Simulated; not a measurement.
# Charge state −1 of V_O (site 1) in Li5SbO5 (C2/m), part 2 of 2

How does the lattice of Li5SbO5 (C2/m) respond to V_O (site 1) at charge −1, and which states lie at the filling edge? The model is a cell of 88 host atoms with 1 O taken out.

Plane-wave PAW DFT, PBEsol and r2SCAN; relaxation and single points of a defect supercell at fixed charge in a uniform background.

So far: Starting point; Geometry, PBEsol.

### Step 2. Geometry, PBEsol (continued)

Level of this step: plane-wave PAW DFT, PBEsol; relaxation of all atoms of a defect supercell at fixed charge in a uniform background.

The steps of the relaxation:

| step | energy less that of the first step (eV) | largest force component (eV/Å) |
| --- | --- | --- |
| 1 | 0.0000 | 3.4180 |
| 2 | -1.7227 | 0.8497 |
| 3 | -1.9707 | 0.7975 |
| 4 | -2.1924 | 0.2437 |
| 5 | -2.2330 | 0.1508 |
| 6 | -2.2673 | 0.1347 |
| 7 | -2.2753 | 0.0498 |
| 8 | -2.2772 | 0.0266 |
| 9 | -2.2777 | 0.0224 |
| 10 | -2.2780 | 0.0099 |

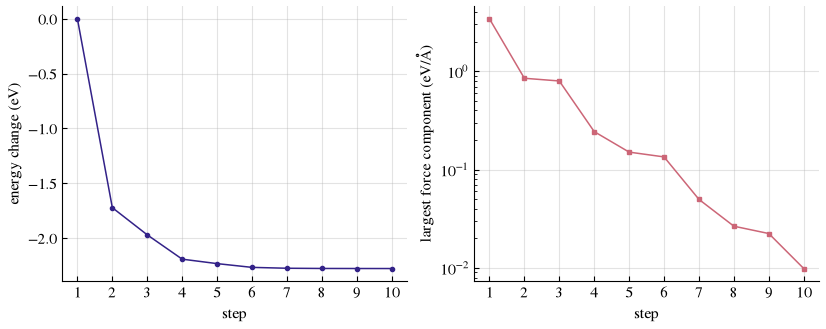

Energy and largest force along the relaxation.

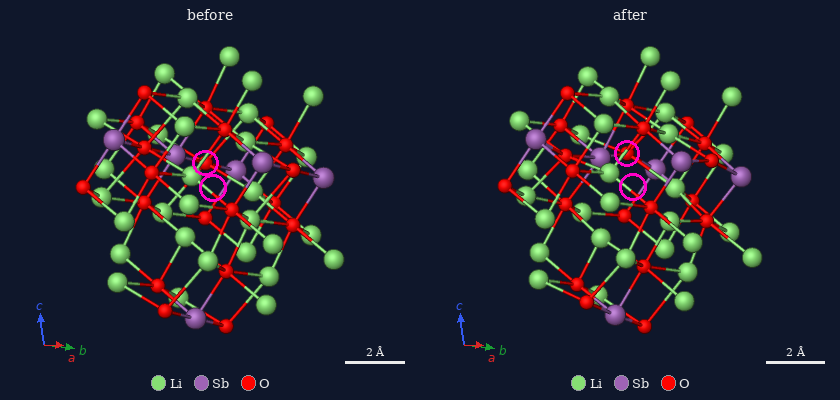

Before and after: the atoms that start within 5 Å of the centre. O41, which moves most, is ringed if it is among them. A ring with no atom in it marks the empty centre.

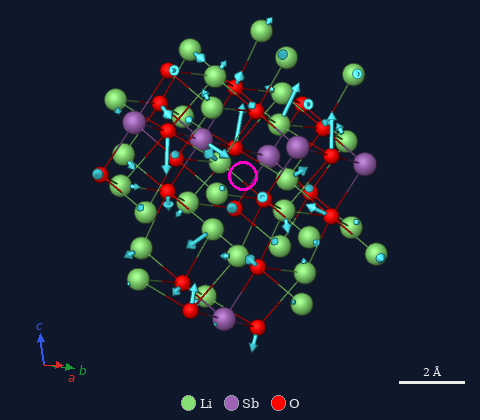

Displacements in the relaxation from the typed sites near the centre, exaggerated, the mean shift taken out; the longest in the cell stands for 0.33 Å. A ring marks the centre wherever it is empty.

The atoms that moved most (Å, from the sites as typed, ahead of the random displacement, the mean shift of all atoms taken out):

| atom | dx | dy | dz | length |
| --- | --- | --- | --- | --- |
| O41 | -0.036 | 0.067 | 0.318 | 0.327 |
| O19 | 0.009 | -0.004 | -0.314 | 0.314 |
| O63 | 0.065 | -0.035 | -0.300 | 0.308 |
| O84 | -0.051 | -0.004 | 0.301 | 0.305 |
| Li80 | 0.106 | -0.012 | 0.284 | 0.303 |
| O8 | -0.044 | 0.002 | 0.249 | 0.252 |
| Li68 | -0.204 | 0.053 | -0.135 | 0.250 |
| O73 | -0.019 | 0.003 | -0.231 | 0.232 |

The largest force component ends at 0.0099 eV/Å, within the tolerance of 0.02 eV/Å. The energy fell by 2.28 eV, counted from the randomly displaced start.

Neighbours of the ideal centre at the end:

| atom | distance (Å) |
| --- | --- |
| Sb82 | 1.765 |
| Li67 | 2.045 |
| Li68 | 2.169 |
| Li25 | 2.182 |
| Li47 | 2.245 |
| Li80 | 2.296 |
| O63 | 2.718 |
| O9 | 2.836 |
| O75 | 2.881 |
| O31 | 2.884 |
| O86 | 2.889 |
| O53 | 2.894 |

### Step 3. Single point

The relaxed structure is kept and the sampling changed to a 2×2×2 shifted mesh. This run also reports how far each state near the gap is spread, and the spin density at the nuclei.

The sampling is now a 2×2×2 shifted mesh.

The input, qm1_M1.point/input.yaml:

```yaml
crystal:
  checkpoint: "../qm1_M1.relax.run"
  host: checkpoint
total_charge: -1
basis:
  ecutwfc: 420
  xc_grid: 2
hamiltonian:
  xc: pbesol
kpoints:
  mp_grid: { grid: [2, 2, 2], shift: [0.5, 0.5, 0.5] }
magnetization:
  spin_polarized: true
  initial_magnetization: 1
  spin_locking: { lock_magnetization: hard }
scf:
  occupations: { method: fermi_dirac, width: 0.01 }
  max_iter: 100
output:
  forces: true
  eigenvalues: true
  charged_corrections:
    epsilon: [3.28, 3.42, 3.24]
    static_epsilon: [[14.06, 0.0, 0.71], [0.0, 11.71, 0.0], [0.71, 0.0, 10.3]]
    defect_position: [0.572513, 0.572513, 0.412881]
  eigenstates: { localisation: true }
  populations: true
  efg: {}
  band_densities: [{ bands: [v1, v1] }, { bands: [c1, c1] }]
  write_density: true
  write_potential: true
  volumetric_format: npy
  elf: true
checkpoint:
  read: "../qm1_M1.relax.run"
  write: "../qm1_M1.point.run"
  compress: false
  write_wavefunctions: false
  write_every: 100000
```

Command:

```sh
dft run input.yaml --threads 4 --pin off --max-ram 7536MiB --backend cpu --events-out ev --progress --plain --runs-dir out
```

Numbers of over 12 decimals in the logs are rounded to 6 here.

Log:

```text
[...]
crystal.checkpoint: the structure is that of <dir>, a `relax` run, at its step 10: its result, under pbesol at a charge of -1 e; 87 atoms read, 0 with a starting moment; crystal.structure_sha256 for this input is
Sb: output.efg is read without spin–orbit coupling, which moves field gradients at and beside such atoms by some per cent and up to a factor of two; PAW files take it under magnetization.noncollinear and magnetization.spin_orbit
[...]
Crystal: 87 atoms, lattice volume = 855.080 Å³
Basis set: ecut = 420 eV, 16739 PW (Γ), exchange–correlation on 144×144×160 points (8 copies of the dense FFT grid, shifted against one another)
Bands: 325, of which v1, the nominal top of the filled ones, is band 238 counted from 1 (237 counted from 0)
Symmetry: 1 space group operations
[...]
k-points: 4 of 8 (time reversal used)
[...]
Stability of the state it starts from, as read at its close in the collinear treatment: not read negative (Ritz values of 1 − χ₀K, real part plus size of imaginary part, from 1.1 to 1.4, by its mixing steps under no symmetry); [...]
Starting moments: Σ|m| = 1 μB on 87 of 87 sites; this step starts from the density that it was given
[...]
iter 1 solved again at ethr=4.97e-6 eV; its pass at ethr=3.10e-3 eV (dr2=2.36e-2 eV) is discarded
[...]
SCF iter  10: F=-81313.954132 eV  HF=-81313.954132 eV  |F-HF|=3.27e-9  |Δ(HF+E_count)|=   1.59e-8  Δρ=5.39e-7 (↑5.39e-7 ↓4.40e-7)  dr2=6.83e-9  dr2_m=1.27e-10  M=1.000 μB ∫|m|=1.078 μB  ethr=3.92e-12  ⟨swp⟩=7.8  Hψ=11996  notcnv=0
SCF 1 converged in 10 iterations: F = -81313.954132 eV  dr2 = 6.83e-9
[...]
SCF converged after 10 iterations
[...]
Magnetization: 1.0000 μB (238.0000 up, 237.0000 down)
Absolute magnetization: 1.0519 μB (∫|ρ↑−ρ↓|, with the PAW one-centre terms)
[...]
Per-site moments (μB) at R_I (Å): [(0.000865148, 0.801225), (0.000204713, 0.813980), (0.000119162, 0.827985), [... 84 left out ...]
Free energy (F): -81313.954132 eV
[...]
Internal energy: -81313.954074 eV  (E = F + TS)
E sigma→0 (E₀):  -81313.954103 eV
Entropy (-TS):   -0.000058 eV (-0.001 meV/atom)
Fermi energy:    8.514268 (↑ 8.754804, ↓ 7.198326) eV
[...]
--- Forces (eV/Å), atoms counted from 1 ---
  atom   1  Li    -0.00571575    -0.00207360     0.01394931
  atom   2  Li     0.00701365     0.00659461    -0.00060577
  [... 6 atoms left out ...]
  atom   9  O     -0.06410129     0.00570061    -0.05326594
  [... 15 atoms left out ...]
  atom  25  Li    -0.00620520    -0.02685191    -0.00507627
  [... 5 atoms left out ...]
  atom  31  O     -0.02600302     0.01457189    -0.01865349
  [... 15 atoms left out ...]
  atom  47  Li    -0.01613514     0.03146613    -0.00014190
  [... 15 atoms left out ...]
  atom  63  O      0.03950458    -0.10872475    -0.02075554
  [... 3 atoms left out ...]
  atom  67  Li    -0.00941114     0.00073142     0.03665412
  atom  68  Li     0.01169156    -0.00486267     0.02532278
  [... 6 atoms left out ...]
  atom  75  O      0.01292159     0.00112072    -0.01359312
  [... 4 atoms left out ...]
  atom  80  Li    -0.00590576     0.00134980    -0.01341744
  [... 1 atom left out ...]
  atom  82  Sb     0.06510420     0.01533195    -0.03196481
  [... 5 atoms left out ...]
  max |Σ_I F_I| component: 7.32e-6 eV/Å
--- PAW observables at the nuclei: V_zz in 10²¹ V/m², potentials from the cell's mean, atoms counted from 1 ---
  [... 16 lines on atoms farther from the defect left out ...]
  atom   9  O  V_zz =    +4.100242   η = 0.2267   by run symmetry: allowed
            electrostatic potential = -621.905797 V   contact ρ = 2143.390110 e/Å³   contact ρ_s (e/Å³): all electrons +0.035459, valence +0.040123
  [... 30 lines on atoms farther from the defect left out ...]
  atom  25  Li V_zz =    +0.166051   η = 0.5313   by run symmetry: allowed
[...]
atom  31  O  V_zz =    +7.182645   η = 0.1078   by run symmetry: allowed
[...]
atom  47  Li V_zz =    +0.148885   η = 0.9450   by run symmetry: allowed
[...]
atom  63  O  V_zz =    +9.242255   η = 0.0406   by run symmetry: allowed
[...]
atom  67  Li V_zz =    +0.391082   η = 0.8637   by run symmetry: allowed
[...]
atom  68  Li V_zz =    +0.427818   η = 0.4874   by run symmetry: allowed
[...]
atom  75  O  V_zz =    +7.276711   η = 0.2035   by run symmetry: allowed
[...]
atom  80  Li V_zz =    +0.419213   η = 0.2093   by run symmetry: allowed
[...]
atom  82  Sb V_zz =   -30.152634   η = 0.6627   by run symmetry: allowed
[...]
--- Charged-cell corrections in eV (Makov–Payne, q = -1.000 e, ε = [3.280, 3.420, 3.240] of the electrons, [[14.060, 0.000, 0.710], [0.000, 11.710, 0.000], [0.710, 0.000, 10.300]] with the ions) ---
[...]
F Makov-Payne    = n/a  (the rows are of the electrons' constant alone; dft place-levels tells what screens the charge)
[...]
--- Band table (eV; the first three rows and the last of 8) ---
[...]
[... further k-points left out ...]
--- Löwdin populations: 87 sites ---
  site symbol       q [e]    m [muB]
     0     Li      2.2654     0.0044
     1     Li      2.2533     0.0041
  [... 6 atoms left out ...]
     8      O      7.1163     0.0038
  [... 15 atoms left out ...]
    24     Li      2.2954     0.0044
  [... 5 atoms left out ...]
    30      O      7.0745     0.0231
  [... 15 atoms left out ...]
    46     Li      2.2818     0.0030
  [... 15 atoms left out ...]
    62      O      6.9789     0.0023
  [... 3 atoms left out ...]
    66     Li      2.2874     0.0089
    67     Li      2.2846     0.0083
  [... 6 atoms left out ...]
    74      O      7.0732     0.0129
  [... 4 atoms left out ...]
    79     Li      2.2854     0.0025
  [... 1 atom left out ...]
    81     Sb     13.6095     0.0100
  [... 5 atoms left out ...]
  spilling = 0.009749 (of n_electrons = 475.000000)
--- Band densities, each state counted as filled ---
  window                                       electrons  max residual (eV)  cut levels
  bands: [v1, v1]                    1.000000 + 1.000000             1.9e-4           0
  bands: [c1, c1]                    1.000000 + 1.000000             1.7e-4           0
```

Wall time 4.1 min (4 threads of Arm Neoverse V2, shared host); peak memory 5.6 GiB; 15 min of CPU time.

In the SCF lines HF is the Harris–Foulkes energy and dr2 the Hartree energy of the density residual, in eV; the loop may stop once dr2 is under the threshold and the program's other checks hold. Hψ counts applications of the Hamiltonian.

Under PBEsol at a 2×2×2 shifted mesh the largest force component on this structure is 0.11 eV/Å, so it isn't at rest in these settings.

From eigenstates.tsv, first k-point; energies on the run's zero. The participation number counts the atoms that a state is spread over, of 87; bands count from 0.

| spin | band | energy (eV) | occupation | participation | largest share on | share |
| --- | --- | --- | --- | --- | --- | --- |
| down | 231 | 4.732 | 1.00 | 27.0 | O42 | 0.07 |
| down | 232 | 4.774 | 1.00 | 36.0 | O65 | 0.05 |
| down | 233 | 4.780 | 1.00 | 34.8 | O22 | 0.05 |
| down | 234 | 4.825 | 1.00 | 19.0 | O22 | 0.12 |
| down | 235 | 4.867 | 1.00 | 9.1 | O86 | 0.16 |
| down | 236 | 6.105 | 1.00 | 8.7 | Sb82 | 0.22 |
| down | 237 | 8.423 | 0.00 | 44.3 | Sb50 | 0.06 |
| down | 238 | 8.685 | 0.00 | 33.9 | Sb39 | 0.07 |
| down | 239 | 8.887 | 0.00 | 30.6 | Sb50 | 0.07 |
| down | 240 | 9.360 | 0.00 | 24.2 | Sb82 | 0.10 |
| down | 241 | 9.649 | 0.00 | 20.7 | Li68 | 0.14 |
| up | 233 | 4.764 | 1.00 | 33.5 | O22 | 0.07 |
| up | 234 | 4.811 | 1.00 | 18.1 | O22 | 0.13 |
| up | 235 | 4.861 | 1.00 | 8.9 | O86 | 0.16 |
| up | 236 | 6.090 | 1.00 | 8.7 | Sb82 | 0.22 |
| up | 237 | 8.348 | 1.00 | 42.5 | Sb50 | 0.06 |
| up | 238 | 8.615 | 1.00 | 34.4 | Sb39 | 0.07 |
| up | 239 | 8.819 | 0.00 | 29.7 | Sb6 | 0.07 |
| up | 240 | 9.327 | 0.00 | 24.7 | Sb82 | 0.10 |
| up | 241 | 9.590 | 0.00 | 20.7 | Li68 | 0.14 |
| up | 242 | 9.776 | 0.00 | 38.5 | Li57 | 0.07 |
| up | 243 | 9.949 | 0.00 | 42.0 | Li68 | 0.09 |

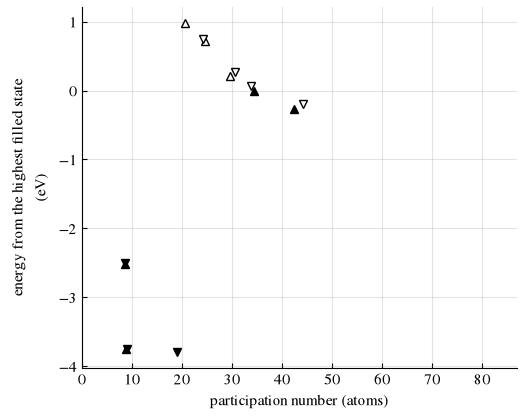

States next to the filling edge at the first k-point: energy against spread. Filled marks are occupied, open marks empty; triangles up and down are the spins.

Valence electrons by atom (Löwdin), nearest atoms first, with the excess over far atoms of the same element, which can also hold differences between inequivalent host sites (the log counts sites from 0):

| atom | distance from the centre (Å) | electrons | excess |
| --- | --- | --- | --- |
| Sb82 | 1.77 | 13.610 | 0.667 |
| Li67 | 2.04 | 2.287 | 0.021 |
| Li68 | 2.17 | 2.285 | 0.018 |
| Li25 | 2.18 | 2.295 | 0.029 |
| Li47 | 2.25 | 2.282 | 0.015 |
| Li80 | 2.30 | 2.285 | 0.019 |
| O63 | 2.72 | 6.979 | -0.079 |
| O9 | 2.84 | 7.116 | 0.058 |

The atoms' spheres hold 0.64 of the 1 μB, none over 0.03 μB.

Contact couplings A = (2/3) μ0 ge μB gN μN ρs / (2S h), for each element's most abundant magnetic isotope:

| atom | isotope | distance from the centre (Å) | contact spin density (e/Å³) | A (MHz) |
| --- | --- | --- | --- | --- |
| Sb50 | 121Sb | 6.83 | 19.4 | 3101.5 |
| Sb39 | 121Sb | 3.83 | 18.2 | 2899.8 |
| Sb61 | 121Sb | 3.82 | 17.9 | 2853.0 |
| Sb28 | 121Sb | 6.84 | 17.2 | 2741.4 |
| Sb72 | 121Sb | 4.55 | 9.70 | 1547.2 |
| Sb6 | 121Sb | 6.07 | 9.45 | 1507.2 |
| Sb82 | 121Sb | 1.77 | 1.25 | 199.0 |
| Sb17 | 121Sb | 4.48 | 1.03 | 164.2 |
| O8 | 17O | 6.38 | 0.695 | -62.4 |
| O19 | 17O | 5.13 | 0.684 | -61.4 |

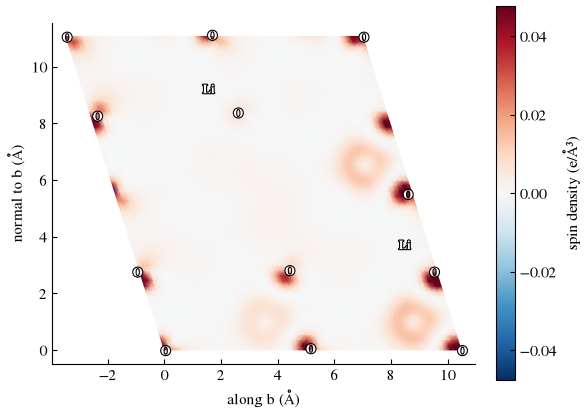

Spin density in the bc plane at fractional x = 0.573, through the centre, with atoms of Li and O within 0.45 Å of it.

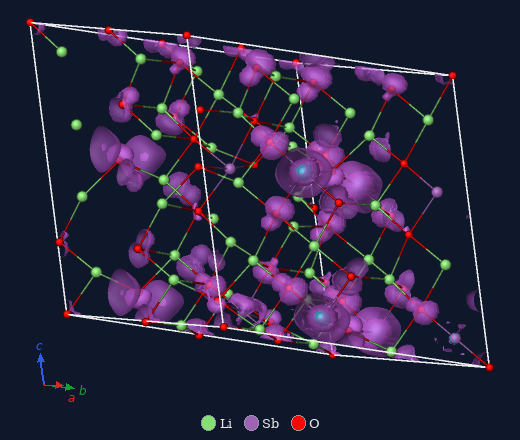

Surfaces of spin density = ±0.0071 e/Å³, which hold about 50 % of the integral of its size. The two colours are the two signs. Bonds to atoms that aren't drawn are left out.

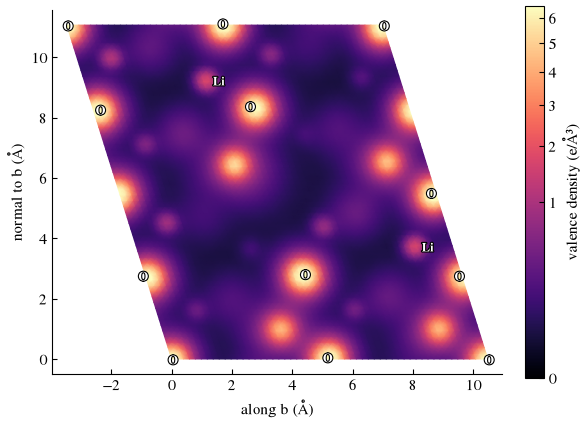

Valence density in the bc plane at fractional x = 0.573, through the centre, with atoms of Li and O within 0.45 Å of it. It is the smooth field of the valence electrons, not physical close to the nuclei. The colour scale is stretched toward low values.

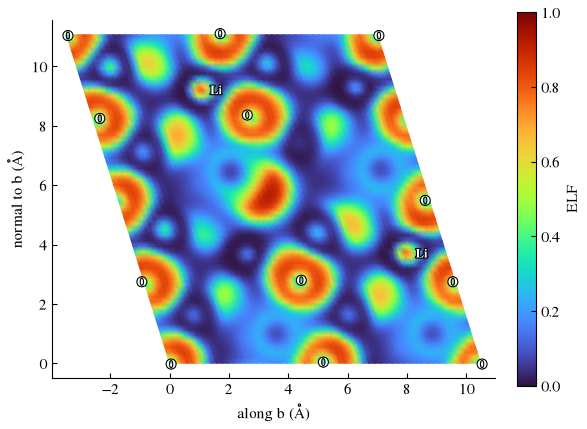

ELF in the bc plane at fractional x = 0.573, through the centre, with atoms of Li and O within 0.45 Å of it. It is the smooth field of the valence electrons, not physical close to the nuclei.

### Step 4. Single point, r2SCAN

r2SCAN on the same structure is run to see how far the result rests on the functional, though not on the errors that semilocal functionals share; the sampling changes too, to one point at (¼, ¼, ¼), so differences hold both changes.

The sampling is now one point at (¼, ¼, ¼).

The input, qm1_M1.r2scan/input.yaml:

```yaml
crystal:
  checkpoint: "../qm1_M1.relax.run"
  host: checkpoint
total_charge: -1
basis:
  ecutwfc: 500
  xc_grid: 2
hamiltonian:
  xc: r2scan
kpoints:
  mp_grid: { grid: [1, 1, 1], shift: [0.25, 0.25, 0.25] }
magnetization:
  spin_polarized: true
  initial_magnetization: 1
  spin_locking: { lock_magnetization: hard }
scf:
  occupations: { method: fermi_dirac, width: 0.01 }
  max_iter: 100
output:
  forces: true
  eigenvalues: true
  charged_corrections:
    epsilon: [3.28, 3.42, 3.24]
    static_epsilon: [[14.06, 0.0, 0.71], [0.0, 11.71, 0.0], [0.71, 0.0, 10.3]]
    defect_position: [0.572513, 0.572513, 0.412881]
checkpoint:
  write: "../qm1_M1.r2scan.run"
  compress: false
  write_wavefunctions: false
  write_every: 100000
```

Log:

```text
[...]
Warning: This run holds its total moment fixed (magnetization.spin_locking.lock_magnetization: hard) and mixes its density by anderson or broyden (scf.mixing.algorithm, typed or taken by auto). [...]
[...]
Crystal: 87 atoms, lattice volume = 855.080 Å³
Basis set: ecut = 500 eV, 21709 PW (Γ), exchange–correlation on 160×160×180 points (8 copies of the dense FFT grid, shifted against one another)
Bands: 325, of which v1, the nominal top of the filled ones, is band 238 counted from 1 (237 counted from 0)
Symmetry: 1 space group operations
[...]
k-points: 1
[...]
Starting moments: Σ|m| = 1 μB on 87 of 87 sites
[...]
--- Forces (eV/Å), atoms counted from 1 ---
  atom   1  Li    -0.02433530    -0.00575331    -0.01623833
  atom   2  Li    -0.00412203    -0.00190053     0.00305071
  [... 6 atoms left out ...]
  atom   9  O      0.02262888     0.00045217     0.12985120
  [... 15 atoms left out ...]
  atom  25  Li     0.01842583    -0.00605837    -0.00070238
  [... 5 atoms left out ...]
  atom  31  O      0.10622318     0.00820282     0.17634719
  [... 15 atoms left out ...]
  atom  47  Li     0.00470331     0.00256997     0.00023493
  [... 15 atoms left out ...]
  atom  63  O     -0.03395480    -0.10786867     0.09435844
  [... 3 atoms left out ...]
  atom  67  Li    -0.02396671     0.00643681    -0.03041563
  atom  68  Li    -0.01848832     0.00427113     0.01719166
  [... 6 atoms left out ...]
  atom  75  O     -0.09150601     0.00006731    -0.23623695
  [... 4 atoms left out ...]
  atom  80  Li    -0.02794376    -0.00022682     0.01630320
  [... 1 atom left out ...]
  atom  82  Sb    -0.03800222     0.01311719     0.01487848
  [... 5 atoms left out ...]
  max |Σ_I F_I| component: 6.94e-3 eV/Å
[...]
--- Band table (eV) ---
[...]
[key lines of the parts left out:]
SCF converged after 17 iterations
Magnetization: 1.0000 μB (238.0000 up, 237.0000 down)
Free energy (F): -82437.579921 eV
Fermi energy:    8.735195 (↑ 8.800314, ↓ 7.369398) eV
```

The job ended after 1.7 min (4 threads; peak memory 4 GiB).

Under r2SCAN at one point at (¼, ¼, ¼) the largest force component on this structure is 0.24 eV/Å, so it isn't at rest in these settings. Filled and empty levels lie 0.13 eV apart, against 0.08 eV under PBEsol at the same k-points.

The atoms' spheres hold 0.63 of the 1 μB, none over 0.04 μB.

From the caveats of place-levels on the PBEsol run of this state at a 2×2×2 shifted mesh, each cut to its opening words:

- charge −1 (1 μB): it parts from the run at its places by a charge that spreads by about 3.3 Å along one vector (1.3 Å or more is wide), by its potential at epsilon [3.28, 3.42, [...]
- charge −1 (1 μB): a band-filling correction moves a carrier to the host's band edge, which changes its energy by -0.605 eV
- charge −1 (1 μB): its sublattices stand up to 0.0418 Å off the host's, which by the two runs' forces adds about +0.01 eV to its energy against the host's, and moves the band [...]
- charge −1 (1 μB): its displacements don't fall off away from the defect: farther atoms stand 0.066 Å off the host's places
- charge −1 (1 μB): its moments are held at its close (magnetization.spin_locking), by a field of 0.208 eV a Bohr magneton, and its energy and levels are of the state that this [...]

### Step 5. Results

```yaml
charge: −1
total_moment: 1.00 μB, locked in the input
energy_gained_in_the_first_finished_relaxation_of_this_state_as_set_up: 2.28 eV, from the randomly displaced start
largest_displacement_from_the_ideal_sites_pbesol: 0.33 Å
atoms_nearest_to_the_centre_pbesol: Sb 1.77, Li 2.04, Li 2.17, Li 2.18, Li 2.25, Li 2.30 Å
states_at_the_filling_edge: highest filled above lowest empty
```

In words: At charge −1 the cell relaxes by 2.28 eV from its start (a figure that depends in part on that start) in its first finished relaxation; after the last one (PBEsol) atoms stand up to 0.33 Å from the ideal sites. place-levels (PBEsol) holds charge −1 at 1 μB, and puts (0/−1) at 3.13 eV (with band filling) above the valence top, with a gap of 3.13 eV. The energy fell by 2.278 eV from the randomly displaced start; against the sites as typed, O41 ends farthest off, by 0.33 Å, once the mean shift is taken out. Under PBEsol at a 2×2×2 shifted mesh the largest force component on this structure is 0.11 eV/Å, so it isn't at rest in these settings. Against a neutral run at the same places, place-levels reads the difference in charge as wide (3.33 Å where it is widest against the cell, wide from 1.28 Å); the carrier so read can be that of either run. Under PBEsol at a 2×2×2 shifted mesh, the highest filled level lies above the lowest empty one, over k-points or spin channels, under a smearing of 0.01 eV. Under PBEsol at a 2×2×2 shifted mesh, the place-levels run that reads this state adds a band-filling term of -0.61 eV, which it does where it finds carriers beyond a band edge of the host. Under PBEsol the spin or a carrier reads as spread out; as far as it is, those hyperfine couplings shrink as the cell grows and aren't those of a centre alone. Under r2SCAN at one point at (¼, ¼, ¼), the place-levels run that reads this state adds a band-filling term of -0.34 eV, which it does where it finds carriers beyond a band edge of the host. Limits: the images are only 8.1 Å apart; PBEsol makes the gap too small and tends to spread out bound carriers; spin–orbit coupling, which can matter with heavy atoms, is left out; force components of up to 0.11 eV/Å remain in a run at the final settings.

[Logs are printed without paths, hosts, clocks, repeated set-up lines and the standing remarks that a program may print on its own settings, such as how far it seeks lower states.]

[Hosts, paths, dates, database ids (printed as entryN), source tags and the programs' standing remarks are cut or masked in the printed files.]

[A defect's name tells the site on which it was built; relaxed atoms can leave that site.]

[For some hosts the program warned that the k-mesh of the response run may be too coarse for force constants and the static dielectric constant; such warnings are not shown here.]
